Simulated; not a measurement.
# O_F in VO2F (Cc), charge −1

Wanted: the geometry of O_F at charge −1 in VO2F (Cc), and the states that it brings. We take a cell of 64 host atoms with 1 F taken out and 1 O put in.

Program: an electronic-structure code. Level of theory: plane-wave PAW DFT, PBEsol; relaxation and single points of a defect supercell at fixed charge in a uniform background. Results are calculated unless marked as measured.

## (1) The starting structure

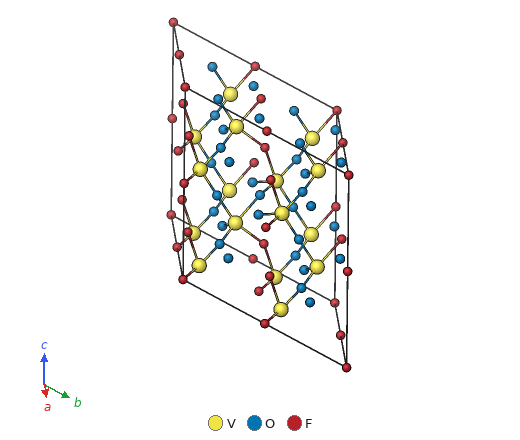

Start, viewed slightly off an axis; vanadium yellow, oxygen blue, fluorine red. Bonds to atoms that aren't drawn are left out. Some periodic images of atoms are drawn too.

The cell holds 64 atoms: 16 V, 33 O and 15 F. Cell: a = 10.492 Å, b = 10.492 Å, c = 10.358 Å, α = 119.4°, β = 119.4°, γ = 58.5°. It derives from VO2F (space group Cc). Nearest the centre at fractional (0.801, 0.272, 0.586): O48 at 0.00 Å, V42 at 1.90 Å, V33 at 2.06 Å, O46 at 2.58 Å, F47 at 2.61 Å, F39 at 2.61 Å, O13 at 2.64 Å, O45 at 2.64 Å. The cell carries charge −1.

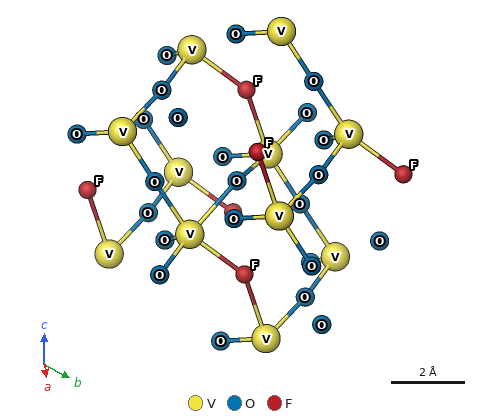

The atoms within 5 Å of the centre. Bonds to atoms that aren't drawn are left out.

Screening for the image-charge correction: ε∞ = principal values (4.32, 4.78, 6.43), ε0 = principal values (7.47, 17.42, 45.45), from a response run on this crystal (DFPT, PBEsol) at that run's own cell.

The cell's shortest repeat is 10.3 Å.

## (2) Relaxation, PBEsol

Each atom starts 0.05 Å or so off its site in a random direction. Forces are taken at one point at (¼, ¼, ¼). The cell holds 1 electron more than the neutral one, with a uniform background that keeps it neutral on the whole.

Contents of qm1.relax/input.yaml:

```yaml
crystal:
  lattice:
    - [9.1549039, -5.12504429, -0.00491974]
    - [9.1549039, 5.12504429, -0.00491974]
    - [-5.82112496, 0.0, 8.56778155]
  atoms:
    - { symbol: V, position: [0.38322631, 0.11783034, 0.39806361] }
    - { symbol: V, position: [0.11783034, 0.38322631, 0.14806361] }
    - { symbol: O, position: [0.24473451, 0.04972783, 0.30481959] }
    - { symbol: O, position: [-0.00486438, 0.51556765, 0.27941629] }
    - { symbol: O, position: [0.04972783, 0.24473451, 0.05481959] }
    - { symbol: O, position: [0.51556765, -0.00486438, 0.02941629] }
    - { symbol: F, position: [0.27176588, 0.30079637, 0.33587651] }
    - { symbol: F, position: [0.30079637, 0.27176588, 0.08587651] }
    - { symbol: V, position: [0.38322631, 0.11783034, 0.89806361] }
    - { symbol: V, position: [0.11783034, 0.38322631, 0.64806361] }
    - { symbol: O, position: [0.24473451, 0.04972783, 0.80481959] }
    - { symbol: O, position: [-0.00486438, 0.51556765, 0.77941629] }
    - { symbol: O, position: [0.04972783, 0.24473451, 0.55481959] }
    - { symbol: O, position: [0.51556765, -0.00486438, 0.52941629] }
    - { symbol: F, position: [0.27176588, 0.30079637, 0.83587651] }
    - { symbol: F, position: [0.30079637, 0.27176588, 0.58587651] }
    - { symbol: V, position: [0.38322631, 0.61783034, 0.39806361] }
    - { symbol: V, position: [0.11783034, 0.88322631, 0.14806361] }
    - { symbol: O, position: [0.24473451, 0.54972783, 0.30481959] }
    - { symbol: O, position: [-0.00486438, 1.01556765, 0.27941629] }
    - { symbol: O, position: [0.04972783, 0.74473451, 0.05481959] }
    - { symbol: O, position: [0.51556765, 0.49513562, 0.02941629] }
    - { symbol: F, position: [0.27176588, 0.80079637, 0.33587651] }
    - { symbol: F, position: [0.30079637, 0.77176588, 0.08587651] }
    - { symbol: V, position: [0.38322631, 0.61783034, 0.89806361] }
    - { symbol: V, position: [0.11783034, 0.88322631, 0.64806361] }
    - { symbol: O, position: [0.24473451, 0.54972783, 0.80481959] }
    - { symbol: O, position: [-0.00486438, 1.01556765, 0.77941629] }
    - { symbol: O, position: [0.04972783, 0.74473451, 0.55481959] }
    - { symbol: O, position: [0.51556765, 0.49513562, 0.52941629] }
    - { symbol: F, position: [0.27176588, 0.80079637, 0.83587651] }
    - { symbol: F, position: [0.30079637, 0.77176588, 0.58587651] }
    - { symbol: V, position: [0.88322631, 0.11783034, 0.39806361] }
    - { symbol: V, position: [0.61783034, 0.38322631, 0.14806361] }
    - { symbol: O, position: [0.74473451, 0.04972783, 0.30481959] }
    - { symbol: O, position: [0.49513562, 0.51556765, 0.27941629] }
    - { symbol: O, position: [0.54972783, 0.24473451, 0.05481959] }
    - { symbol: O, position: [1.01556765, -0.00486438, 0.02941629] }
    - { symbol: F, position: [0.77176588, 0.30079637, 0.33587651] }
    - { symbol: F, position: [0.80079637, 0.27176588, 0.08587651] }
    - { symbol: V, position: [0.88322631, 0.11783034, 0.89806361] }
    - { symbol: V, position: [0.61783034, 0.38322631, 0.64806361] }
    - { symbol: O, position: [0.74473451, 0.04972783, 0.80481959] }
    - { symbol: O, position: [0.49513562, 0.51556765, 0.77941629] }
    - { symbol: O, position: [0.54972783, 0.24473451, 0.55481959] }
    - { symbol: O, position: [1.01556765, -0.00486438, 0.52941629] }
    - { symbol: F, position: [0.77176588, 0.30079637, 0.83587651] }
    - { symbol: O, position: [0.80079637, 0.27176588, 0.58587651] }
    - { symbol: V, position: [0.88322631, 0.61783034, 0.39806361] }
    - { symbol: V, position: [0.61783034, 0.88322631, 0.14806361] }
    - { symbol: O, position: [0.74473451, 0.54972783, 0.30481959] }
    - { symbol: O, position: [0.49513562, 1.01556765, 0.27941629] }
    - { symbol: O, position: [0.54972783, 0.74473451, 0.05481959] }
    - { symbol: O, position: [1.01556765, 0.49513562, 0.02941629] }
    - { symbol: F, position: [0.77176588, 0.80079637, 0.33587651] }
    - { symbol: F, position: [0.80079637, 0.77176588, 0.08587651] }
    - { symbol: V, position: [0.88322631, 0.61783034, 0.89806361] }
    - { symbol: V, position: [0.61783034, 0.88322631, 0.64806361] }
    - { symbol: O, position: [0.74473451, 0.54972783, 0.80481959] }
    - { symbol: O, position: [0.49513562, 1.01556765, 0.77941629] }
    - { symbol: O, position: [0.54972783, 0.74473451, 0.55481959] }
    - { symbol: O, position: [1.01556765, 0.49513562, 0.52941629] }
    - { symbol: F, position: [0.77176588, 0.80079637, 0.83587651] }
    - { symbol: F, position: [0.80079637, 0.77176588, 0.58587651] }
  host:
    repeats: [2, 2, 2]
    atoms:
      - { symbol: V, position: [0.76645262, 0.23566067, 0.79612723] }
      - { symbol: V, position: [0.23566067, 0.76645262, 0.29612723] }
      # ... 6 more atoms of the perfect host
total_charge: -1
basis:
  ecutwfc: 420
  xc_grid: 2
hamiltonian:
  xc: pbesol
kpoints:
  mp_grid: { grid: [1, 1, 1], shift: [0.25, 0.25, 0.25] }
scf:
  occupations: { method: fixed }
  max_iter: 100
output:
  forces: true
  charged_corrections:
    epsilon: [[5.36, 0.0, -1.05], [0.0, 4.78, 0.0], [-1.05, 0.0, 5.39]]
    static_epsilon: [[25.77, 0.0, -18.98], [0.0, 17.42, 0.0], [-18.98, 0.0, 27.15]]
    defect_position: [0.800796, 0.271766, 0.585877]
relax:
  f_tol: 0.02
  max_steps: 80
  random_displacement: { amplitude: 0.05, seed: 2081 }
checkpoint:
  write: "../qm1.relax.run"
  compress: false
  write_wavefunctions: true
  write_every: 100000
```

Run with:

```sh
$ dft run input.yaml --threads 4 --pin off --max-ram 7536MiB --backend cpu --events-out ev --progress --plain --runs-dir out
```

Numbers of over 12 decimals in the logs are rounded to 6 here.

What it wrote:

```text
[... repeated set-up lines and file paths are left out, and long positions are rounded to six places ...]
Engine: dft, aarch64-unknown-linux-gnu
Pseudopotentials: kind: paw
Pseudopotential: V, paw, valence charge 13, recommended cutoff 420 eV (normal), V.paw
Pseudopotential: O, paw, valence charge 6, recommended cutoff 420 eV (normal), O.paw
Pseudopotential: F, paw, valence charge 7, recommended cutoff 420 eV (normal), F.paw
Functional definition: PBEsol
  exchange = pbesol_x
  correlation = pbesol_c
Crystal: 64 atoms, lattice volume = 803.695 Å³
Basis set: ecut = 420 eV, 15709 PW (Γ), exchange–correlation on 144×144×144 points (8 copies of the dense FFT grid, shifted against one another)
Bands: 320, of which v1, the nominal top of the filled ones, is band 256 counted from 1 (255 counted from 0)
Symmetry: 1 space group operations
k-points: 1
Non-local potential: V, projectors of the file, l = 0: 3, l = 1: 2, l = 2: 3, l = 3: 1
Non-local potential: O, projectors of the file, l = 0: 2, l = 1: 2, l = 2: 1
Non-local potential: F, projectors of the file, l = 0: 2, l = 1: 2, l = 2: 1
PAW form: soft (Blöchl's): semilocal exchange-correlation on the pseudo side does not see the compensation charge
PAW frozen core: V, regenerated for the run's functional, and the local potential with it (the file was generated under x = pbe(κ = 0.804, μ = 0.219515), c = pbe(β = 0.066725))
PAW frozen core: O, regenerated for the run's functional, and the local potential with it (the file was generated under x = pbe(κ = 0.804, μ = 0.219515), c = pbe(β = 0.066725))
PAW frozen core: F, regenerated for the run's functional, and the local potential with it (the file was generated under x = pbe(κ = 0.804, μ = 0.219515), c = pbe(β = 0.066725))
PAW one-centre angular grid: V, 590 points (default); XC on 64 Gauss nodes
PAW one-centre angular grid: O, 110 points (default); XC on 64 Gauss nodes
PAW one-centre angular grid: F, 110 points (default); XC on 64 Gauss nodes
Initial density: superposition of atomic densities (neutral atoms scaled as one to the charged cell's electrons: chi_scale 0, normalization atom), corrected by the library's trained network
Initial wavefunctions: pseudopotential atomic-orbital guess
Functional: x = pbesol(κ = 0.804, μ = 0.123457), c = pbesol(β = 0.046)
SCF iter   1: F=—  HF=-76702.368884 eV  |F-HF|=—  |Δ(HF+E_count)|=         —  Δρ=2.07e-2  dr2=2.92e0  ethr=1.77e-3  ⟨swp⟩=3.0  Hψ=917  notcnv=0  defer=60
preconditioner: auto → Resta (q_TF=auto, 2.531 Å⁻¹)  ε∞=7.4  [insulator: Δε(μ)=1.306 eV  Ē_g=10.171 eV  n_scr=210 (ndim 8)  ℏωp=25.7 eV  f_vac=0.192  ε∞_Penn≈7.4]
SCF iter   2: F=—  HF=-76701.755414 eV  |F-HF|=—  |Δ(HF+E_count)|=   6.13e-1  Δρ=1.08e-2  dr2=8.72e-1  ethr=5.71e-4  ⟨swp⟩=2.0  Hψ=528  notcnv=0  defer=62
SCF iter   3: F=—  HF=-76701.675699 eV  |F-HF|=—  |Δ(HF+E_count)|=   7.97e-2  Δρ=6.95e-3  dr2=4.73e-1  ethr=1.70e-4  ⟨swp⟩=2.0  Hψ=489  notcnv=0  defer=62
SCF iter   4: F=—  HF=-76701.624673 eV  |F-HF|=—  |Δ(HF+E_count)|=   5.10e-2  Δρ=2.39e-3  dr2=9.03e-2  ethr=9.24e-5  ⟨swp⟩=2.0  Hψ=392  notcnv=0  defer=62
SCF iter   5: F=—  HF=-76701.613912 eV  |F-HF|=—  |Δ(HF+E_count)|=   1.08e-2  Δρ=1.63e-3  dr2=2.99e-2  ethr=1.76e-5  ⟨swp⟩=2.0  Hψ=407  notcnv=0  defer=62
SCF iter   6: F=—  HF=-76701.610554 eV  |F-HF|=—  |Δ(HF+E_count)|=   3.36e-3  Δρ=8.83e-4  dr2=1.02e-2  ethr=5.84e-6  ⟨swp⟩=2.0  Hψ=489  notcnv=0  defer=62
SCF iter   7: F=—  HF=-76701.609672 eV  |F-HF|=—  |Δ(HF+E_count)|=   8.82e-4  Δρ=5.05e-4  dr2=3.06e-3  ethr=1.99e-6  ⟨swp⟩=2.0  Hψ=457  notcnv=0  defer=62
SCF iter   8: F=—  HF=-76701.609566 eV  |F-HF|=—  |Δ(HF+E_count)|=   1.06e-4  Δρ=2.51e-4  dr2=6.68e-4  ethr=5.98e-7  ⟨swp⟩=2.0  Hψ=398  notcnv=0  defer=61
SCF iter   9: F=—  HF=-76701.609873 eV  |F-HF|=—  |Δ(HF+E_count)|=   3.07e-4  Δρ=3.00e-4  dr2=8.81e-4  ethr=1.30e-7  ⟨swp⟩=2.0  Hψ=417  notcnv=0  defer=61
SCF iter  10: F=—  HF=-76701.609859 eV  |F-HF|=—  |Δ(HF+E_count)|=   1.43e-5  Δρ=1.22e-4  dr2=1.44e-4  ethr=1.30e-7  ⟨swp⟩=2.0  Hψ=403  notcnv=0  defer=61
SCF iter  11: F=—  HF=-76701.609916 eV  |F-HF|=—  |Δ(HF+E_count)|=   5.79e-5  Δρ=6.03e-5  dr2=3.57e-5  ethr=2.80e-8  ⟨swp⟩=2.0  Hψ=407  notcnv=0  defer=61
SCF iter  12: F=—  HF=-76701.609934 eV  |F-HF|=—  |Δ(HF+E_count)|=   1.76e-5  Δρ=3.72e-5  dr2=1.38e-5  ethr=6.98e-9  ⟨swp⟩=2.0  Hψ=405  notcnv=0  defer=61
SCF iter  13: F=-76701.609941 eV  HF=-76701.609942 eV  |F-HF|=4.41e-7  |Δ(HF+E_count)|=   7.50e-6  Δρ=2.71e-5  dr2=7.47e-6  ethr=1.95e-9  ⟨swp⟩=3.0  Hψ=819  notcnv=0
SCF 1 converged in 13 iterations: F = -76701.609941 eV  dr2 = 7.47e-6
  greatest PAW one-centre occupation: 1.000 electrons in one spin orbital (limit 2), on the V atom at site 41 (counted from 0), in its partial waves of l = 0
relax step   1: F+E_penalty+E_count = -76701.60994113 eV  Δ(F+E_penalty+E_count) = +0.000e0 eV  max|allowed force component| = 3.758e0 eV/Å  Δτ_max = 0.0000 Å  (13 SCF iters, dr2 threshold 1.00e-5 eV, accepted)
[... the SCF cycles and remarks between the steps are left out from here to the last step ...]
relax step   2: F+E_penalty+E_count = -76703.17263254 eV  Δ(F+E_penalty+E_count) = -1.563e0 eV  max|allowed force component| = 2.152e0 eV/Å  Δτ_max = 0.0717 Å  (8 SCF iters, dr2 threshold 1.00e-4 eV, accepted)
relax step   3: F+E_penalty+E_count = -76703.71198010 eV  Δ(F+E_penalty+E_count) = -5.393e-1 eV  max|allowed force component| = 5.987e-1 eV/Å  Δτ_max = 0.2000 Å  (10 SCF iters, dr2 threshold 1.00e-4 eV, accepted)
relax step   4: F+E_penalty+E_count = -76703.92387499 eV  Δ(F+E_penalty+E_count) = -2.119e-1 eV  max|allowed force component| = 2.594e-1 eV/Å  Δτ_max = 0.2000 Å  (11 SCF iters, dr2 threshold 2.77e-5 eV, accepted)
relax step   5: F+E_penalty+E_count = -76703.95742226 eV  Δ(F+E_penalty+E_count) = -3.355e-2 eV  max|allowed force component| = 8.633e-2 eV/Å  Δτ_max = 0.0485 Å  (10 SCF iters, dr2 threshold 5.21e-6 eV, accepted)
relax step   6: F+E_penalty+E_count = -76703.96237633 eV  Δ(F+E_penalty+E_count) = -4.954e-3 eV  max|allowed force component| = 3.495e-2 eV/Å  Δτ_max = 0.0122 Å  (10 SCF iters, dr2 threshold 8.26e-7 eV, accepted)
relax step   7: F+E_penalty+E_count = -76703.96549638 eV  Δ(F+E_penalty+E_count) = -3.120e-3 eV  max|allowed force component| = 4.050e-2 eV/Å  Δτ_max = 0.0333 Å  (12 SCF iters, accepted)
relax step   8: F+E_penalty+E_count = -76703.96839115 eV  Δ(F+E_penalty+E_count) = -2.895e-3 eV  max|allowed force component| = 3.573e-2 eV/Å  Δτ_max = 0.0194 Å  (11 SCF iters, accepted)
relax step   9: F+E_penalty+E_count = -76703.96853386 eV  Δ(F+E_penalty+E_count) = -1.427e-4 eV  max|allowed force component| = 5.123e-2 eV/Å  Δτ_max = 0.0285 Å  (10 SCF iters, dr2 threshold 9.94e-7 eV, accepted)
relax step  10: F+E_penalty+E_count = -76703.96915615 eV  Δ(F+E_penalty+E_count) = -6.223e-4 eV  max|allowed force component| = 2.306e-2 eV/Å  Δτ_max = 0.0129 Å  (8 SCF iters, dr2 threshold 2.04e-6 eV, accepted)
SCF iter   1: F=—  HF=-76703.969754 eV  |F-HF|=—  |Δ(HF+E_count)|=         —  Δρ=4.62e-4  dr2=1.64e-3  ethr=2.48e-6  ⟨swp⟩=4.0  Hψ=622  notcnv=0  defer=62
SCF iter   2: F=—  HF=-76703.969701 eV  |F-HF|=—  |Δ(HF+E_count)|=   5.28e-5  Δρ=3.42e-4  dr2=9.07e-4  ethr=3.20e-7  ⟨swp⟩=2.0  Hψ=539  notcnv=0  defer=61
SCF iter   3: F=—  HF=-76703.969616 eV  |F-HF|=—  |Δ(HF+E_count)|=   8.52e-5  Δρ=1.89e-4  dr2=2.92e-4  ethr=1.77e-7  ⟨swp⟩=2.0  Hψ=406  notcnv=0  defer=60
SCF iter   4: F=—  HF=-76703.969614 eV  |F-HF|=—  |Δ(HF+E_count)|=   2.24e-6  Δρ=9.37e-5  dr2=7.50e-5  ethr=5.69e-8  ⟨swp⟩=2.0  Hψ=391  notcnv=0  defer=60
SCF iter   5: F=—  HF=-76703.969275 eV  |F-HF|=—  |Δ(HF+E_count)|=   3.39e-4  Δρ=2.64e-5  dr2=7.53e-6  ethr=1.46e-8  ⟨swp⟩=2.0  Hψ=403  notcnv=0  defer=60
SCF iter   6: F=—  HF=-76703.969274 eV  |F-HF|=—  |Δ(HF+E_count)|=   9.17e-7  Δρ=1.88e-5  dr2=3.33e-6  ethr=1.47e-9  ⟨swp⟩=2.0  Hψ=406  notcnv=0  defer=60
SCF iter   7: F=—  HF=-76703.969274 eV  |F-HF|=—  |Δ(HF+E_count)|=   2.29e-7  Δρ=9.03e-6  dr2=8.74e-7  ethr=6.50e-10  ⟨swp⟩=2.0  Hψ=400  notcnv=0  defer=60
SCF iter   8: F=—  HF=-76703.969274 eV  |F-HF|=—  |Δ(HF+E_count)|=   4.14e-8  Δρ=3.73e-6  dr2=1.76e-7  ethr=1.71e-10  ⟨swp⟩=2.0  Hψ=390  notcnv=0  defer=60
SCF iter   9: F=—  HF=-76703.969274 eV  |F-HF|=—  |Δ(HF+E_count)|=   6.02e-8  Δρ=3.63e-6  dr2=1.37e-7  ethr=1.95e-11  ⟨swp⟩=4.0  Hψ=952  notcnv=0
SCF iter  10: F=-76703.969274 eV  HF=-76703.969274 eV  |F-HF|=3.68e-9  |Δ(HF+E_count)|=   9.09e-9  Δρ=1.73e-6  dr2=2.68e-8  ethr=1.95e-11  ⟨swp⟩=2.0  Hψ=998  notcnv=0
SCF 11 converged in 10 iterations: F = -76703.969274 eV  dr2 = 2.68e-8
relax step  11: F+E_penalty+E_count = -76703.96927377 eV  Δ(F+E_penalty+E_count) = -1.176e-4 eV  max|allowed force component| = 1.331e-2 eV/Å  Δτ_max = 0.0054 Å  (10 SCF iters, accepted)
NSCF: frozen V_eff on 1 k-points
the band table was solved once a step of the walk had ended and its energy, with any forces and stress, was formed, with the checks that follow a solve (1221 applications of the Hamiltonian). They found nothing against the state; [...]
SCF converged after 10 iterations
Free energy (F): -76703.969274 eV
Harris-Foulkes:  -76703.969274 eV  (|F-HF|=3.68e-9)
Internal energy: -76703.969274 eV  (E = F + TS)
E sigma→0 (E₀):  -76703.969274 eV
Fermi energy:    3.783135 eV
--- Per-component energies (eV) ---
  E_band       = -6338.102489
  E_kinetic    = 14193.638972
  E_local      = -50196.803447  (includes V_loc(G=0)·N_el)
  E_nonlocal   = 1901.719880
  E_hartree    = 20097.174988
  E_xc         = -5629.984291
  E_vxc        = -7208.687733  (∫ρ·V_xc dr)
  E_paw        = -25250.537617  (= ΣΔE_a)
  E_vpaw       = -5222.433334  (= ΣTr[D̂ρ^β])
  E_aug_tail   = 0.114584  (compensation charges beyond the density's cutoff)
  E_ewald      = -31823.488349
  E_core_change = 4.196006  (= ΣΔE_core)
  E_smearing   = -0.000000  (= −TS)
  E_closure    = -0.000000  (closes the sum)
  E_deformation_potential = -13.133905  (in the stress; not in F)
  Σ components = -76703.969274   (vs F -76703.969274, Δ=0.00e0)
--- Forces (eV/Å), atoms counted from 1 ---
  atom   1  V      0.00925329    -0.00127415     0.00340054
  atom   2  V      0.00088536     0.00151682     0.00142881
  [... 10 atoms left out ...]
  atom  13  O      0.00353853    -0.00017198     0.00038930
  [... 16 atoms left out ...]
  atom  30  O      0.00603138     0.00967702    -0.01007707
  [... 2 atoms left out ...]
  atom  33  V     -0.00456931     0.00452359     0.00519292
  [... 5 atoms left out ...]
  atom  39  F      0.00475711     0.00446161    -0.00323961
  [... 2 atoms left out ...]
  atom  42  V     -0.00262170    -0.00166835     0.01015521
  [... 2 atoms left out ...]
  atom  45  O     -0.00429337    -0.00073084    -0.00508153
  atom  46  O     -0.00411744    -0.01330971     0.00712764
  atom  47  F     -0.00045387    -0.00076227     0.00637843
  atom  48  O     -0.00365877    -0.00063868    -0.00974625
  [... 10 atoms left out ...]
  atom  59  O      0.00404714     0.00055925     0.00418349
  [... 5 atoms left out ...]
  max |Σ_I F_I| component: 4.11e-5 eV/Å
--- Charged-cell corrections in eV (Makov–Payne, q = -1.000 e, ε = [[25.770, 0.000, -18.980], [0.000, 17.420, 0.000], [-18.980, 0.000, 27.150]]) ---
  F (periodic)     = -76703.969274  (uncorrected; the corrections below are reported, never added to it)
  E_corr1          = +0.114289  (monopole, q²α_M/2ε̄L, of the cell on which ε is isotropic)
  F Makov-Payne    = -76703.854984  (F + E_corr1; no measured alignment; for a localised charge, not one spread in a band: unchecked)
  no potential alignment in this run, which stands beside a crystal: run the host's input off dft write-host-input, and read the two finished runs by dft place-levels (neither reads a slab, a wire or a sheet, whose cell leaves a vacuum)
--- Band table (eV) ---
  k-point 0: bands = ["-60.4266", "-60.4212", "-60.4187", "-60.4147", [... 312 left out ...] "9.0111", "9.1667", "9.3338", "9.5932"]
--- Relaxed structure (11 steps of the walk, 11 accepted, 0 SCFs on fresh bases) ---
  F+E_penalty+E_count = -76703.96927377 eV   max|allowed force component| = 1.331e-2 eV/Å
  atoms:
    - { symbol: V, position: [0.386241, 0.120508, 0.399401] }
    - { symbol: V, position: [0.119406, 0.385580, 0.147864] }
    [... 10 atoms left out ...]
    - { symbol: O, position: [0.054993, 0.248244, 0.562383] }
    [... 16 atoms left out ...]
    - { symbol: O, position: [0.519907, 0.496380, 0.528573] }
    [... 2 atoms left out ...]
    - { symbol: V, position: [0.875757, 0.123808, 0.402508] }
    [... 5 atoms left out ...]
    - { symbol: F, position: [0.770178, 0.301302, 0.332280] }
    [... 2 atoms left out ...]
    - { symbol: V, position: [0.636612, 0.367569, 0.638454] }
    [... 2 atoms left out ...]
    - { symbol: O, position: [0.548106, 0.244078, 0.550684] }
    - { symbol: O, position: [1.015158, -0.009191, 0.526899] }
    - { symbol: F, position: [0.768186, 0.299731, 0.835033] }
    - { symbol: O, position: [0.798185, 0.264477, 0.574741] }
    [... 10 atoms left out ...]
    - { symbol: O, position: [0.749322, 0.546382, 0.805629] }
    [... 5 atoms left out ...]
```

It took 3 min on 4 threads of Arm Neoverse V1, shared host; peak memory 1.8 GiB.

(Part 1 of 2 ends here.)

[Logs are printed without paths, hosts, clocks, repeated set-up lines and the standing remarks that a program may print on its own settings, such as how far it seeks lower states.]

[Hosts, paths, dates, database ids (printed as entryN), source tags and the programs' standing remarks are cut or masked in the printed files.]

[A defect's name tells the site on which it was built; relaxed atoms can leave that site.]

[For some hosts the program warned that the k-mesh of the response run may be too coarse for force constants and the static dielectric constant; such warnings are not shown here.]
